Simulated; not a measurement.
# Mg_i (6-fold void) (+1) in a 54-atom cell of MgS (F-43m)

How does the lattice of MgS (F-43m) respond to Mg_i (6-fold void) at charge +1, and which states lie at the filling edge? The model is a cell of 54 host atoms with 1 Mg put in.

Main program and level: unnamed code; plane-wave PAW DFT, r2SCAN; relaxation and single points of a defect supercell at fixed charge in a uniform background.

## 1. The starting structure

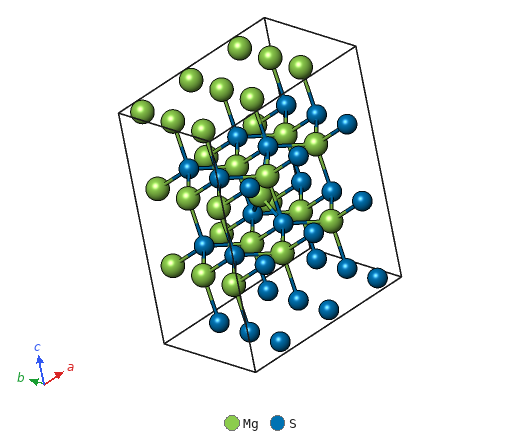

The cell as given, slightly off an axis (magnesium green, sulfur blue). Bonds to atoms that aren't drawn are left out.

The cell holds 55 atoms: 28 Mg and 27 S. Cell: a = 12.014 Å, b = 12.014 Å, c = 12.014 Å, α = 60.0°, β = 60.0°, γ = 60.0°. It derives from MgS (space group F-43m). Nearest the centre at fractional (0.708, 0.208, 0.208): Mg55 at 0.00 Å, S38 at 2.35 Å, Mg39 at 2.35 Å, Mg43 at 2.35 Å, S44 at 2.35 Å, S40 at 2.35 Å, Mg45 at 2.35 Å, S26 at 3.68 Å. The cell carries charge +1.

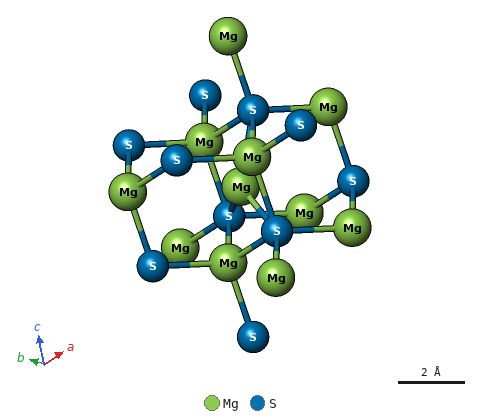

The atoms within 5 Å of the centre.

As a file:

```xyz
55
Lattice="0.0000 8.4952 8.4952 8.4952 0.0000 8.4952 8.4952 8.4952 0.0000" Properties=species:S:1:pos:R:3 pbc="T T T"
Mg    0.0000    0.0000    0.0000
S     1.4159    1.4159    1.4159
Mg    2.8317    2.8317    0.0000
S     4.2476    4.2476    1.4159
Mg    5.6634    5.6634    0.0000
S     7.0793    7.0793    1.4159
Mg    2.8317    0.0000    2.8317
S     4.2476    1.4159    4.2476
Mg    5.6634    2.8317    2.8317
S     7.0793    4.2476    4.2476
Mg    8.4952    5.6634    2.8317
S     9.9110    7.0793    4.2476
Mg    5.6634    0.0000    5.6634
S     7.0793    1.4159    7.0793
Mg    8.4952    2.8317    5.6634
S     9.9110    4.2476    7.0793
Mg   11.3269    5.6634    5.6634
S    12.7427    7.0793    7.0793
Mg    0.0000    2.8317    2.8317
S     1.4159    4.2476    4.2476
Mg    2.8317    5.6634    2.8317
S     4.2476    7.0793    4.2476
Mg    5.6634    8.4952    2.8317
S     7.0793    9.9110    4.2476
Mg    2.8317    2.8317    5.6634
S     4.2476    4.2476    7.0793
Mg    5.6634    5.6634    5.6634
S     7.0793    7.0793    7.0793
Mg    8.4952    8.4952    5.6634
S     9.9110    9.9110    7.0793
Mg    5.6634    2.8317    8.4952
S     7.0793    4.2476    9.9110
Mg    8.4952    5.6634    8.4952
S     9.9110    7.0793    9.9110
Mg   11.3269    8.4952    8.4952
S    12.7427    9.9110    9.9110
Mg    0.0000    5.6634    5.6634
S     1.4159    7.0793    7.0793
Mg    2.8317    8.4952    5.6634
S     4.2476    9.9110    7.0793
Mg    5.6634   11.3269    5.6634
S     7.0793   12.7427    7.0793
Mg    2.8317    5.6634    8.4952
S     4.2476    7.0793    9.9110
Mg    5.6634    8.4952    8.4952
S     7.0793    9.9110    9.9110
Mg    8.4952   11.3269    8.4952
S     9.9110   12.7427    9.9110
Mg    5.6634    5.6634   11.3269
S     7.0793    7.0793   12.7427
Mg    8.4952    8.4952   11.3269
S     9.9110    9.9110   12.7427
Mg   11.3269   11.3269   11.3269
S    12.7427   12.7427   12.7427
Mg    3.5396    7.7872    7.7872
```

The host's dielectric constants go in as inputs: 4.14 for the electrons alone, 6.73 with the ions, computed on the host (DFPT, PBEsol, on the r2SCAN cell), and a cell off the functional's own equilibrium shifts the ionic part.

The cell's shortest repeat is 12.0 Å.

Spin is on, and the cell's moment is fixed at 1 μB.

## 2. Relaxing the atoms, r2SCAN

Each atom starts 0.05 Å or so off its site in a random direction: a symmetric start keeps its symmetry, and would miss off-centre moves and Jahn–Teller distortions. Forces are taken at one point at (¼, ¼, ¼). The cell holds 1 electron fewer than the neutral one, with a uniform background that keeps it neutral on the whole. The electron count is odd, so at least one spin is unpaired; this run locks the moment at 1 μB.

qp1_M1.relax/input.yaml reads:

```yaml
crystal:
  lattice:
    - [0.0, 2.83172021, 2.83172021]
    - [2.83172021, 0.0, 2.83172021]
    - [2.83172021, 2.83172021, 0.0]
  atoms:
    - { symbol: Mg, position: [0.0, 0.0, 0.0] }
    - { symbol: S, position: [0.25, 0.25, 0.25] }
  supercell: [3, 3, 3]
  defects:
    - { interstitial: { symbol: Mg, position: [0.708333, 0.208333, 0.208333] } }
total_charge: 1
basis:
  ecutwfc: 500
  xc_grid: 2
hamiltonian:
  xc: r2scan
  pseudopotentials: { kind: paw, paw: { folder: soft_1 } }
kpoints:
  mp_grid: { grid: [1, 1, 1], shift: [0.25, 0.25, 0.25] }
magnetization:
  spin_polarized: true
  initial_magnetization: 1
  spin_locking: { lock_magnetization: hard }
scf:
  occupations: { method: fixed }
  max_iter: 100
output:
  forces: true
  charged_corrections: { epsilon: 4.14, static_epsilon: 6.73 }
relax:
  f_tol: 0.02
  max_steps: 80
  random_displacement: { amplitude: 0.05, seed: 7564 }
checkpoint:
  write: "../qp1_M1.relax.run"
  compress: false
  write_wavefunctions: true
  write_every: 100000
```

On the command line:

```console
dft run input.yaml --threads 4 --pin off --max-ram 15073MiB --backend cpu --events-out ev --progress --plain --runs-dir out
```

Numbers of over 12 decimals in the logs are rounded to 6 here.

The program printed:

```text
[... repeated set-up lines and file paths are left out, and long positions are rounded to six places ...]
Warning: This run holds its total moment fixed (magnetization.spin_locking.lock_magnetization: hard) and mixes its density by anderson or broyden (scf.mixing.algorithm, typed or taken by auto). [...]
Engine: dft, aarch64-unknown-linux-gnu
Pseudopotentials: kind: paw
Pseudopotential: Mg, paw, valence charge 10, recommended cutoff 500 eV (meta_gga), soft_1/Mg.paw
Pseudopotential: S, paw, valence charge 6, recommended cutoff 500 eV (meta_gga), soft_1/S.paw
Functional definition: r2SCAN
  parameter k0 = 0.174
  parameter k1 = 0.065
  parameter a1 = 4.9479
  exchange = r2scan_x(k0 = k0, k1 = k1, a1 = a1)
  correlation = r2scan_c
Crystal: 55 atoms, lattice volume = 1226.153 Å³
Basis set: ecut = 500 eV, 30923 PW (Γ), exchange–correlation on 180×180×180 points (8 copies of the dense FFT grid, shifted against one another)
Bands: 276, of which v1, the nominal top of the filled ones, is band 221 counted from 1 (220 counted from 0)
Symmetry: 1 space group operations
k-points: 1
Non-local potential: Mg, projectors of the file, l = 0: 3, l = 1: 2, l = 2: 1
Non-local potential: S, projectors of the file, l = 0: 2, l = 1: 2, l = 2: 1
PAW form: soft (Blöchl's): semilocal exchange-correlation on the pseudo side does not see the compensation charge
PAW frozen core: Mg, regenerated for the run's functional (the file was generated under x = pbe(κ = 0.804, μ = 0.219515), c = pbe(β = 0.066725))
PAW frozen core: S, regenerated for the run's functional (the file was generated under x = pbe(κ = 0.804, μ = 0.219515), c = pbe(β = 0.066725))
PAW one-centre angular grid: Mg, 302 points (default); XC on 224 Gauss nodes
PAW one-centre angular grid: S, 302 points (default); XC on 160 Gauss nodes
Initial density: superposition of atomic densities (chi_scale 0.1, normalization cell, long waves kept (reshape's long-wave potential 0.17 eV rms))
Starting moments: Σ|m| = 1 μB on 55 of 55 sites
Initial wavefunctions: pseudopotential atomic-orbital guess
Functional: x = r2scan, c = r2scan; τ floored in thin density (d = 2e-4 eV/Å³)
SCF iter   1: F=—  HF=-78482.525755 eV  |F-HF|=—  |Δ(HF+E_count)|=         —  Δρ=2.30e-2 (↑2.12e-2 ↓2.30e-2)  dr2=2.20e1  dr2_τ=1.06e-1  dr2_m=6.80e-2  M=1.000 μB ∫|m|=1.034 μB  β_m=1.20  ethr=3.10e-3  ⟨swp⟩=6.0  Hψ=1824  notcnv=0  defer=104
preconditioner: auto → Resta (q_TF=auto, 2.301 Å⁻¹)  ε∞=3.1  [insulator: Δε(μ)=1.405 eV  Ē_g=10.649 eV  n_scr=258 (ndim 8)  ℏωp=15.5 eV  f_vac=0.000  ε∞_Penn≈3.1]
spin=Collinear: Resta preconditioning applied to the charge; magnetization (m = ρ↑ − ρ↓) channel mixes plain (no charge-response kernel on spin).
SCF iter   2: F=—  HF=-78482.368757 eV  |F-HF|=—  |Δ(HF+E_count)|=   1.57e-1  Δρ=1.54e-2 (↑1.54e-2 ↓1.51e-2)  dr2=1.11e1  dr2_τ=3.37e-2  dr2_m=2.28e-3  M=1.000 μB ∫|m|=1.138 μB  β_m=1.20  ethr=3.10e-3  ⟨swp⟩=3.0  Hψ=774  notcnv=0  defer=102  κ⁻¹=1.0e0(r=1)
SCF iter   3: F=—  HF=-78483.665779 eV  |F-HF|=—  |Δ(HF+E_count)|=    1.30e0  Δρ=4.16e-3 (↑4.16e-3 ↓4.11e-3)  dr2=8.50e-1  dr2_τ=1.38e-2  dr2_m=1.29e-2  M=1.000 μB ∫|m|=1.179 μB  β_m=1.20  ethr=2.52e-3  ⟨swp⟩=3.5  Hψ=864  notcnv=0  defer=103  κ⁻¹=2.4e-2(r=2)
SCF iter   4: F=—  HF=-78484.102355 eV  |F-HF|=—  |Δ(HF+E_count)|=   4.37e-1  Δρ=2.80e-3 (↑2.51e-3 ↓2.80e-3)  dr2=3.19e-1  dr2_τ=1.61e-3  dr2_m=1.95e-3  M=1.000 μB ∫|m|=1.130 μB  β_m=1.20  ethr=1.93e-4  ⟨swp⟩=3.0  Hψ=872  notcnv=0  defer=107  κ⁻¹=1.0e-2(r=3)
SCF iter   5: F=—  HF=-78484.155070 eV  |F-HF|=—  |Δ(HF+E_count)|=   5.27e-2  Δρ=9.29e-4 (↑9.29e-4 ↓7.94e-4)  dr2=3.14e-2  dr2_τ=2.06e-4  dr2_m=1.63e-3  M=1.000 μB ∫|m|=1.124 μB  β_m=1.20  ethr=7.23e-5  ⟨swp⟩=3.5  Hψ=902  notcnv=0  defer=107  κ⁻¹=3.3e-3(r=4)
SCF iter   6: F=—  HF=-78484.171042 eV  |F-HF|=—  |Δ(HF+E_count)|=   1.60e-2  Δρ=4.81e-4 (↑4.65e-4 ↓4.81e-4)  dr2=1.05e-2  dr2_τ=7.05e-5  dr2_m=2.92e-5  M=1.000 μB ∫|m|=1.121 μB  β_m=1.20  ethr=7.11e-6  ⟨swp⟩=3.0  Hψ=759  notcnv=0  defer=107  κ⁻¹=3.2e-4(r=5)
SCF iter   7: F=—  HF=-78484.176138 eV  |F-HF|=—  |Δ(HF+E_count)|=   5.10e-3  Δρ=2.81e-4 (↑2.81e-4 ↓2.51e-4)  dr2=2.60e-3  dr2_τ=2.14e-5  dr2_m=3.18e-5  M=1.000 μB ∫|m|=1.121 μB  β_m=1.20  ethr=2.39e-6  ⟨swp⟩=3.0  Hψ=674  notcnv=0  defer=107  κ⁻¹=1.5e-4(r=6)
SCF iter   8: F=—  HF=-78484.179357 eV  |F-HF|=—  |Δ(HF+E_count)|=   3.22e-3  Δρ=9.80e-5 (↑9.80e-5 ↓9.55e-5)  dr2=3.77e-4  dr2_τ=3.76e-6  dr2_m=2.45e-6  M=1.000 μB ∫|m|=1.120 μB  β_m=1.20  ethr=5.90e-7  ⟨swp⟩=2.0  Hψ=746  notcnv=0  defer=107  κ⁻¹=1.1e-5(r=7)
SCF iter   9: F=—  HF=-78484.179556 eV  |F-HF|=—  |Δ(HF+E_count)|=   1.98e-4  Δρ=5.12e-5 (↑4.91e-5 ↓5.12e-5)  dr2=9.52e-5  dr2_τ=7.51e-7  dr2_m=1.33e-6  M=1.000 μB ∫|m|=1.120 μB  β_m=1.20  ethr=8.55e-8  ⟨swp⟩=2.0  Hψ=669  notcnv=0  defer=107  κ⁻¹=5.3e-6(r=8)
SCF iter  10: F=—  HF=-78484.179637 eV  |F-HF|=—  |Δ(HF+E_count)|=   8.13e-5  Δρ=1.69e-5 (↑1.65e-5 ↓1.69e-5)  dr2=1.03e-5  dr2_τ=1.04e-7  dr2_m=2.91e-7  M=1.000 μB ∫|m|=1.120 μB  β_m=1.20  ethr=2.16e-8  ⟨swp⟩=2.0  Hψ=668  notcnv=0  defer=107  κ⁻¹=8.9e-7(r=8)
SCF iter  11: F=-78484.179651 eV  HF=-78484.179645 eV  |F-HF|=5.73e-6  |Δ(HF+E_count)|=   8.10e-6  Δρ=1.11e-5 (↑1.11e-5 ↓1.10e-5)  dr2=4.55e-6  dr2_τ=5.10e-8  dr2_m=2.40e-8  M=1.000 μB ∫|m|=1.120 μB  ethr=2.27e-9  ⟨swp⟩=4.0  Hψ=1441  notcnv=0
SCF 1 converged in 11 iterations: F = -78484.179651 eV  dr2 = 4.55e-6
  greatest PAW one-centre occupation: 1.000 electrons in one spin orbital (limit 2), on the Mg atom at site 54 (counted from 0), in its partial waves of l = 0
relax step   1: F+E_penalty+E_count = -78484.17965073 eV  Δ(F+E_penalty+E_count) = +0.000e0 eV  max|allowed force component| = 3.904e0 eV/Å  Δτ_max = 0.0000 Å  (11 SCF iters, dr2 threshold 1.00e-5 eV, accepted)
[... the SCF cycles and remarks between the steps are left out from here to the last step ...]
relax step   2: F+E_penalty+E_count = -78486.16275502 eV  Δ(F+E_penalty+E_count) = -1.983e0 eV  max|allowed force component| = 1.622e0 eV/Å  Δτ_max = 0.1925 Å  (8 SCF iters, dr2 threshold 1.00e-4 eV, accepted)
relax step   3: F+E_penalty+E_count = -78486.66510493 eV  Δ(F+E_penalty+E_count) = -5.023e-1 eV  max|allowed force component| = 1.368e-1 eV/Å  Δτ_max = 0.2000 Å  (7 SCF iters, dr2 threshold 1.00e-4 eV, accepted)
relax step   4: F+E_penalty+E_count = -78486.60222946 eV  Δ(F+E_penalty+E_count) = +6.288e-2 eV  max|allowed force component| = 2.675e-1 eV/Å  Δτ_max = 0.1952 Å  (11 SCF iters, dr2 threshold 1.17e-6 eV, rejected (line search))
[...]
SCF iter   1: F=—  HF=-78487.307276 eV  |F-HF|=—  |Δ(HF+E_count)|=         —  Δρ=2.19e-4 (↑1.96e-4 ↓2.19e-4)  dr2=1.03e-3  dr2_τ=9.97e-4  dr2_m=3.76e-6  M=1.000 μB ∫|m|=1.117 μB  β_m=1.20  ethr=2.32e-6  ⟨swp⟩=5.0  Hψ=1292  notcnv=0  defer=106
SCF iter   2: F=—  HF=-78487.308484 eV  |F-HF|=—  |Δ(HF+E_count)|=   1.21e-3  Δρ=1.57e-4 (↑1.57e-4 ↓1.54e-4)  dr2=5.75e-4  dr2_τ=1.03e-5  dr2_m=1.38e-7  M=1.000 μB ∫|m|=1.117 μB  β_m=1.20  ethr=2.33e-7  ⟨swp⟩=2.0  Hψ=1034  notcnv=0  defer=107  κ⁻¹=1.0e0(r=1)
SCF iter   3: F=—  HF=-78487.308695 eV  |F-HF|=—  |Δ(HF+E_count)|=   2.11e-4  Δρ=7.41e-5 (↑7.02e-5 ↓7.41e-5)  dr2=1.36e-4  dr2_τ=2.29e-6  dr2_m=2.43e-7  M=1.000 μB ∫|m|=1.117 μB  β_m=1.20  ethr=1.30e-7  ⟨swp⟩=2.0  Hψ=810  notcnv=0  defer=104  κ⁻¹=1.4e-1(r=2)
SCF iter   4: F=—  HF=-78487.308784 eV  |F-HF|=—  |Δ(HF+E_count)|=   8.89e-5  Δρ=1.68e-5 (↑1.39e-5 ↓1.68e-5)  dr2=1.42e-5  dr2_τ=4.20e-8  dr2_m=7.57e-8  M=1.000 μB ∫|m|=1.117 μB  β_m=1.20  ethr=3.09e-8  ⟨swp⟩=2.0  Hψ=892  notcnv=0  defer=101  κ⁻¹=2.1e-3(r=3)
SCF iter   5: F=—  HF=-78487.309350 eV  |F-HF|=—  |Δ(HF+E_count)|=   5.65e-4  Δρ=1.02e-5 (↑1.02e-5 ↓6.82e-6)  dr2=3.61e-6  dr2_τ=1.52e-8  dr2_m=1.09e-7  M=1.000 μB ∫|m|=1.117 μB  β_m=1.20  ethr=3.23e-9  ⟨swp⟩=2.0  Hψ=735  notcnv=0  defer=101  κ⁻¹=1.7e-3(r=4)
SCF iter   6: F=—  HF=-78487.309351 eV  |F-HF|=—  |Δ(HF+E_count)|=   1.39e-6  Δρ=3.70e-6 (↑3.18e-6 ↓3.70e-6)  dr2=6.38e-7  dr2_τ=3.96e-9  dr2_m=6.06e-9  M=1.000 μB ∫|m|=1.117 μB  β_m=1.20  ethr=8.18e-10  ⟨swp⟩=2.0  Hψ=779  notcnv=0  defer=101  κ⁻¹=1.8e-4(r=5)
SCF iter   7: F=—  HF=-78487.309351 eV  |F-HF|=—  |Δ(HF+E_count)|=   1.48e-7  Δρ=2.00e-6 (↑2.00e-6 ↓1.87e-6)  dr2=1.70e-7  dr2_τ=1.55e-9  dr2_m=2.86e-9  M=1.000 μB ∫|m|=1.117 μB  β_m=1.20  ethr=1.45e-10  ⟨swp⟩=2.5  Hψ=600  notcnv=0  defer=101  κ⁻¹=7.2e-5(r=6)
SCF iter   8: F=-78487.309351 eV  HF=-78487.309351 eV  |F-HF|=2.20e-8  |Δ(HF+E_count)|=   1.48e-7  Δρ=8.32e-7 (↑8.32e-7 ↓7.27e-7)  dr2=2.07e-8  dr2_τ=1.18e-10  dr2_m=1.96e-10  M=1.000 μB ∫|m|=1.117 μB  ethr=2.27e-11  ⟨swp⟩=4.0  Hψ=1604  notcnv=0
SCF 17 converged in 8 iterations: F = -78487.309351 eV  dr2 = 2.07e-8
relax step  17: F+E_penalty+E_count = -78487.30935141 eV  Δ(F+E_penalty+E_count) = -8.411e-4 eV  max|allowed force component| = 8.108e-3 eV/Å  Δτ_max = 0.0094 Å  (8 SCF iters, accepted)
NSCF: frozen V_eff on 1 k-points
the band table was solved once a step of the walk had ended and its energy, with any forces and stress, was formed, with the checks that follow a solve (2669 applications of the Hamiltonian). They found nothing against the state; [...]
iter 1 solved again at ethr=4.71e-12 eV; its pass at ethr=3.10e-3 eV (dr2=2.08e-8 eV) is discarded
SCF iter   1: F=—  HF=-78487.309351 eV  |F-HF|=—  |Δ(HF+E_count)|=         —  Δρ=8.32e-7 (↑8.32e-7 ↓7.27e-7)  dr2=2.07e-8  dr2_τ=1.19e-10  dr2_m=1.96e-10  M=1.000 μB ∫|m|=1.117 μB  β_m=1.20  ethr=4.71e-12  ⟨swp⟩=1.0  Hψ=1536  notcnv=0
SCF iter   2: F=-78487.309351 eV  HF=-78487.309351 eV  |F-HF|=1.33e-8  |Δ(HF+E_count)|=   1.19e-8  Δρ=5.86e-7 (↑5.62e-7 ↓5.86e-7)  dr2=1.13e-8  dr2_τ=5.10e-11  dr2_m=1.17e-11  M=1.000 μB ∫|m|=1.117 μB  ethr=4.70e-12  ⟨swp⟩=3.0  Hψ=1087  notcnv=0
SCF 18 converged in 2 iterations: F = -78487.309351 eV  dr2 = 1.13e-8
NSCF: frozen V_eff on 1 k-points
the band table was solved once a step of the walk had ended and its energy, with any forces and stress, was formed, with the checks that follow a solve (1829 applications of the Hamiltonian). They found nothing against the state; [...]
SCF converged after 2 iterations
Stability not checked: this state was not tested for a lower state beside it, because the mixer in use, unlike msr1, does not test its closes by its own steps (another_mixer; see scf.mixing.algorithm and scf.lower_state_search)
Magnetization: 1.0000 μB (221.0000 up, 220.0000 down)
Absolute magnetization: 1.1131 μB (∫|ρ↑−ρ↓|, with the PAW one-centre terms)
Spin contamination: 0.0040 ħ² per cell (⟨S²⟩ above its minimum at these occupations)
Per-site moments (μB) at R_I (Å): [(0.00349439, 0.983000), (-0.000435099, 1.011599), (0.00315108, 0.982796), [... 52 left out ...]
Free energy (F): -78487.309351 eV
Harris-Foulkes:  -78487.309351 eV  (|F-HF|=1.33e-8)
Internal energy: -78487.309351 eV  (E = F + TS)
E sigma→0 (E₀):  -78487.309351 eV
Fermi energy:    6.705390 (↑ 6.705390, ↓ 2.987530) eV
--- Per-component energies (eV) ---
  E_band       = -10784.913191
  E_kinetic    = 4843.012424
  E_local      = -55359.398807  (includes V_loc(G=0)·N_el)
  E_nonlocal   = 6386.000823
  E_hartree    = 19270.336958
  E_xc         = -2992.906833
  E_vxc        = -3446.542170  (∫ρ·V_xc dr)
  E_paw        = -25197.783607  (= ΣΔE_a)
  E_vpaw       = -1928.591028  (= ΣTr[D̂ρ^β])
  E_aug_tail   = -0.000571  (compensation charges beyond the density's cutoff)
  E_vtau       = 179.932190  (kinetic-family band-sum trace: ∫τ·v_τ [+ j·A + Jᵃ·Aᵃ] dr)
  E_ewald      = -25432.872211
  E_core_change = -3.697527  (= ΣΔE_core)
  E_smearing   = -0.000000  (= −TS)
  E_closure    = -0.000000  (closes the sum)
  E_deformation_potential = 10.642933  (in the stress; not in F)
  Σ components = -78487.309351   (vs F -78487.309351, Δ=0.00e0)
--- Forces (eV/Å), atoms counted from 1 ---
  atom   1  Mg     0.00071571    -0.00026588     0.00070698
  atom   2  S      0.00294050    -0.00457933    -0.00509388
  [... 19 atoms left out ...]
  atom  22  S     -0.00156020     0.00000974     0.00099329
  [... 3 atoms left out ...]
  atom  26  S     -0.00109895     0.00087814     0.00055593
  [... 11 atoms left out ...]
  atom  38  S      0.00012970    -0.00120537     0.00321428
  atom  39  Mg     0.00494359    -0.00028962    -0.00321840
  atom  40  S     -0.00384801     0.00183654    -0.00402226
  [... 2 atoms left out ...]
  atom  43  Mg     0.00399502    -0.00273606    -0.00172442
  atom  44  S      0.00155982     0.00012653     0.00161856
  atom  45  Mg     0.00206356    -0.00315360    -0.00228747
  [... 9 atoms left out ...]
  atom  55  Mg    -0.00335467     0.00090653     0.00170557
  max |Σ_I F_I| component: 2.25e-2 eV/Å
--- Charged-cell corrections in eV (Makov–Payne, q = +1.000 e, ε = 6.730) ---
  F (periodic)     = -78487.309351  (uncorrected; the corrections below are reported, never added to it)
  E_corr1          = +0.288690  (monopole, q²α_M/2εL)
  F Makov-Payne    = -78487.020662  (F + E_corr1; no measured alignment; for a localised charge, not one spread in a band: unchecked)
  no potential alignment in this run, which stands beside a crystal: run the host's input off dft write-host-input, and read the two finished runs by dft place-levels (neither reads a slab, a wire or a sheet, whose cell leaves a vacuum)
--- Band table (eV) ---
  k-point 0 ↑: bands = ["-74.0180", "-73.9071", "-73.7344", "-73.7340", [... 268 left out ...] "11.1500", "11.2610", "11.2885", "11.3190"]
  k-point 0 ↓: bands = ["-74.0023", "-73.9070", "-73.7307", "-73.7303", [... 268 left out ...] "11.1647", "11.2885", "11.3092", "11.3381"]
--- Relaxed structure (17 steps of the walk, 14 accepted, 0 SCFs on fresh bases) ---
  F+E_penalty+E_count = -78487.30935141 eV   max|allowed force component| = 8.108e-3 eV/Å
  atoms:
    - { symbol: Mg, position: [0.010719, -0.012315, -0.012583] }
    - { symbol: S, position: [0.069463, 0.088292, 0.087999] }
    [... 19 atoms left out ...]
    - { symbol: S, position: [0.407228, 0.084139, 0.421167] }
    [... 3 atoms left out ...]
    - { symbol: S, position: [0.407234, 0.421498, 0.083823] }
    [... 11 atoms left out ...]
    - { symbol: S, position: [0.758672, 0.078843, 0.078604] }
    - { symbol: Mg, position: [0.649980, 0.001075, 0.341107] }
    - { symbol: S, position: [0.758823, 0.076896, 0.418292] }
    [... 2 atoms left out ...]
    - { symbol: Mg, position: [0.649982, 0.341452, 0.000778] }
    - { symbol: S, position: [0.758859, 0.418610, 0.076499] }
    - { symbol: Mg, position: [0.648535, 0.340370, 0.340056] }
    [... 9 atoms left out ...]
    - { symbol: Mg, position: [0.819461, 0.171757, 0.171447] }
```

Run time: 18 min. Hardware: 4 threads of Arm Neoverse V1, shared host; peak memory 5 GiB.

(Part 1 of 2 ends here.)

[Logs are printed without paths, hosts, clocks, repeated set-up lines and the standing remarks that a program may print on its own settings, such as how far it seeks lower states.]

[Hosts, paths, dates, database ids (printed as entryN), source tags and the programs' standing remarks are cut or masked in the printed files.]

[A defect's name tells the site on which it was built; relaxed atoms can leave that site.]

[For some hosts the program warned that the k-mesh of the response run may be too coarse for force constants and the static dielectric constant; such warnings are not shown here.]
